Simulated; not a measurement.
# SnSe₂: electron bands

A single layer of SnSe₂ with a hexagonal cell, 3.2 Å from its lowest to its highest nuclei, a = 3.869 Å in the plane. The plot shows bands taken from a PBE calculation by the program (a plane-wave cutoff of 420 eV and 8 × 8 × 1 k-points). Zero is the top of the valence band.

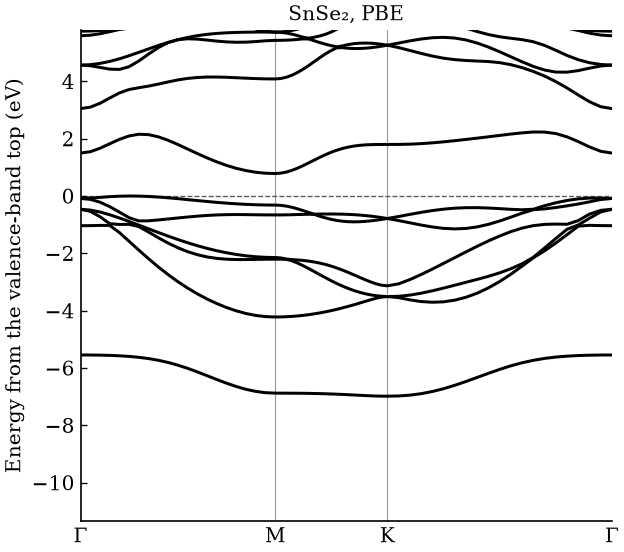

On the lines shown, the highest filled state is between Γ and M (about 25 % of the way from Γ), the lowest empty one at M. That makes an indirect gap of 0.78 eV. Vertical transitions start at 1.10 eV, at M. The top valence bands (5 of them) reach down to −4.2 eV. A gap of 1.3 eV parts them from the next set. Spin–orbit coupling is left out.

| point | highest filled (eV) | lowest empty (eV) | difference (eV) |
| --- | --- | --- | --- |
| Γ | −0.09 | 1.50 | 1.58 |
| M | −0.32 | 0.78 | 1.10 |
| K | −0.79 | 1.80 | 2.58 |

Measured cost: 3.6 s on 4 threads of AMD EPYC 7R43 (Zen 3), shared host (SCF and bands, PBE, SnSe2, 3 atoms, k-mesh 8×8×1, cutoff 420 eV).
